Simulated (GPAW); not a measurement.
# Electron bands of RuP₂

RuP₂ (space group Pnnm, No. 58), with a = 5.117 Å, b = 5.891 Å and c = 2.871 Å. The plot shows bands taken from an LDA calculation by GPAW (a plane-wave cutoff of 450 eV). Dots are the computed points. Zero is the top of the valence band.

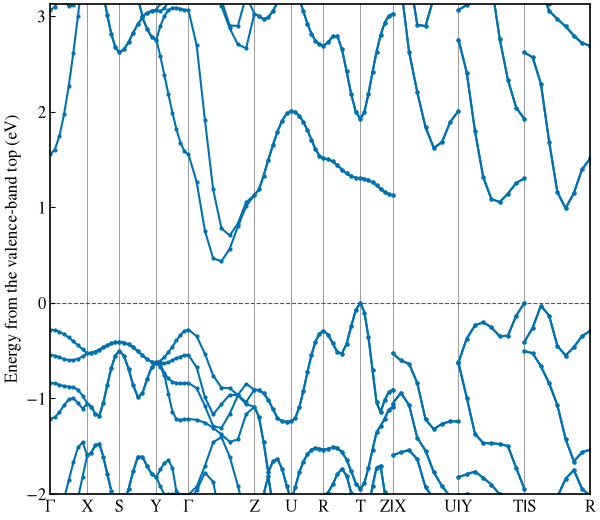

## Read from the plot

1. Where on the path does the valence band peak?
2. Where does the lowest empty state lie?
3. Is the gap on this path direct, and how large is it?

## Answers

1. At T.
2. Between Z and Γ (about 50 % of the way from Z).
3. Indirect, 0.44 eV; the smallest vertical gap is 1.23 eV.

LDA as a rule gives too small a gap, so the measured one is probably larger. Spin–orbit coupling isn't included.

Wall times in the study that this comes from, which may hold more runs than are used here (GPAW, LDA, P2Ru, 6 atoms, cutoff 450 eV), all on 4 MPI ranks of Arm Neoverse V1, shared host:

| run | k-mesh | wall time |
| --- | --- | --- |
| SCF | 6×4×8 | 32 s |
| bands | – | 35 s |

Each time is that of one step. Some steps read the files of earlier runs, which need not all be listed here.
